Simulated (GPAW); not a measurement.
# The Ru L₃ absorption edge of NbRu beside the emission into the same level

NbRu in the cubic space group Pm3̄m, with a = 3.184 Å. The nearest neighbours of the Ru atom in question are eight Nb at 2.76 Å and six Ru at 3.18 Å. GPAW gave the spectrum, with LDA and dipole transitions into the empty bands. The core level stays filled, so the final states are those of the ground state. Each line is drawn as a Gaussian of 2 eV full width that widens to 3.5 eV at 25 eV.

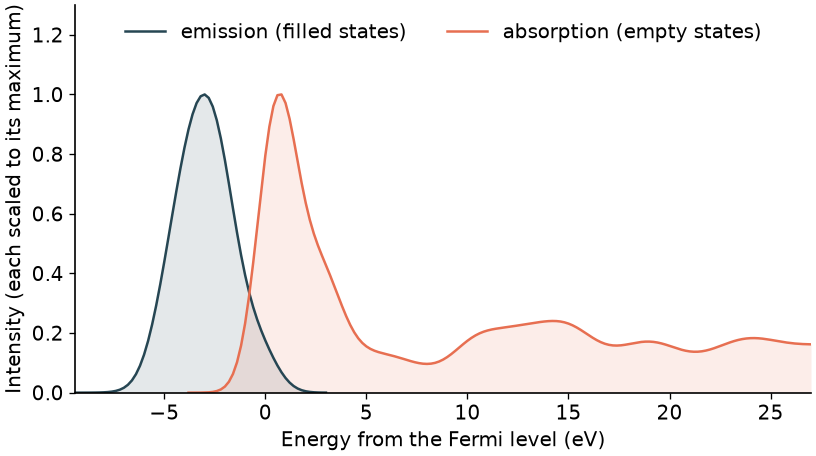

The emission is strongest 3.0 eV below the Fermi level, the absorption 0.7 eV above it. There is no gap on the mesh used, so the filled and empty parts meet. Both parts show the d and s character at the Ru atom: emission that of the filled bands, absorption that of the empty ones. Such bands belong to the neighbours as well. Only the L₃ part is shown: the L₂ edge isn't added. The missing core hole would change the absorption, in the first few eV most of all.

Unless a measurement is named, the values are calculated.

Wall times of the underlying runs (GPAW, LDA, NbRu, 2 atoms, cutoff 430 eV), all on 2 MPI ranks of Arm Neoverse V2, shared host:

| run | k-mesh | spectrum's k-mesh | empty bands | wall time |
| --- | --- | --- | --- | --- |
| SCF | 8×8×8 | – | – | 6.8 s |
| core-level spectrum | 11×11×11 | 8×8×8 | 33 | 20 s |
